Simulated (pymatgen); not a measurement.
# Simulated X-ray powder pattern of EuCuSb

EuCuSb, hexagonal, space group P6₃/mmc (No. 194), with a = 4.474 Å and c = 8.570 Å (computed by DFT). What is shown is a simulation from the crystal structure: Cu Kα radiation (1.5418 Å), from 5° to 65°, kinematic theory, the atoms at rest. Lines under 0.5 % of the strongest are left out.

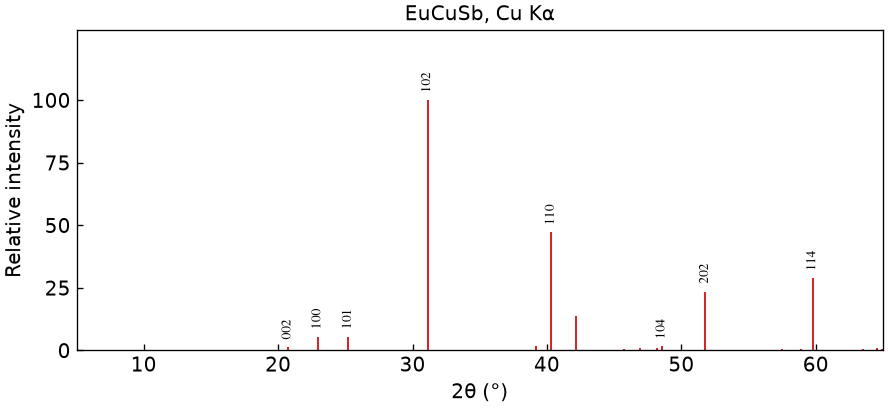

The strongest line is (102) at 2θ = 31.12°, which by Bragg's law belongs to a spacing of 2.874 Å. The next strongest, (110) at 40.32°, reaches 47 % of it. (102) gathers 12 equivalent planes, which helps it to its height in a powder. Beyond 41° no line exceeds 29 %; atomic scattering factors for X-rays fall with angle. The first line, (002) at 20.73°, comes from the widest-spaced planes that reflect noticeably, 4.285 Å apart.

The nine strongest lines:

| 2θ (°) | d (Å) | hkl | planes | relative intensity |
| --- | --- | --- | --- | --- |
| 22.95 | 3.874 | 100 | 6 | 5 |
| 25.23 | 3.530 | 101 | 12 | 6 |
| 31.12 | 2.874 | 102 | 12 | 100 |
| 39.18 | 2.299 | 103 | 12 | 2 |
| 40.32 | 2.237 | 110 | 6 | 47 |
| 42.18 | 2.143 | 004 | 2 | 14 |
| 48.56 | 1.875 | 104 | 12 | 2 |
| 51.79 | 1.765 | 202 | 12 | 24 |
| 59.77 | 1.547 | 114 | 12 | 29 |

Cost of the run (pymatgen, X-ray powder pattern, EuCuSb): 1.5 s of wall time on 1 thread of Arm Neoverse V1, shared host.
